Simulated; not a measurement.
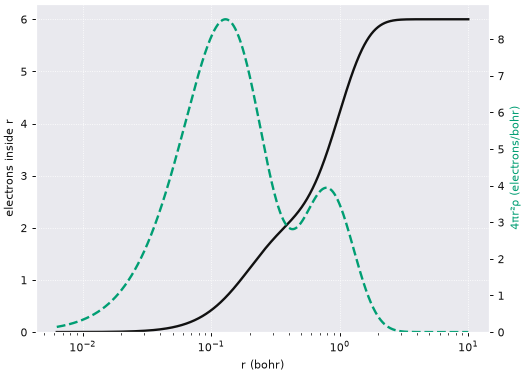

The oxygen ion O²⁺; electrons: [He] 2s2 2p2 (high spin). Theory: scalar-relativistic Kohn-Sham, LDA (Slater exchange, Perdew-Wang correlation), spin-polarised, spherical densities, finite nucleus (computed with the in-house radial solver).

The plot shows the number of electrons inside radius r (solid) and the radial density 4πr²ρ (dashed).

Question: What does the plot show?

Answer: The count levels off at 6 electrons. Half of them lie within 0.682 bohr, 90 % within 1.48 bohr and 99 % within 2.30 bohr. The radial density has a minimum at 0.429 bohr, where the count stands at 2.2; this parts the shells that the density resolves.

Cost: the run behind this took 0.06 s of wall time on one thread (processor not recorded).
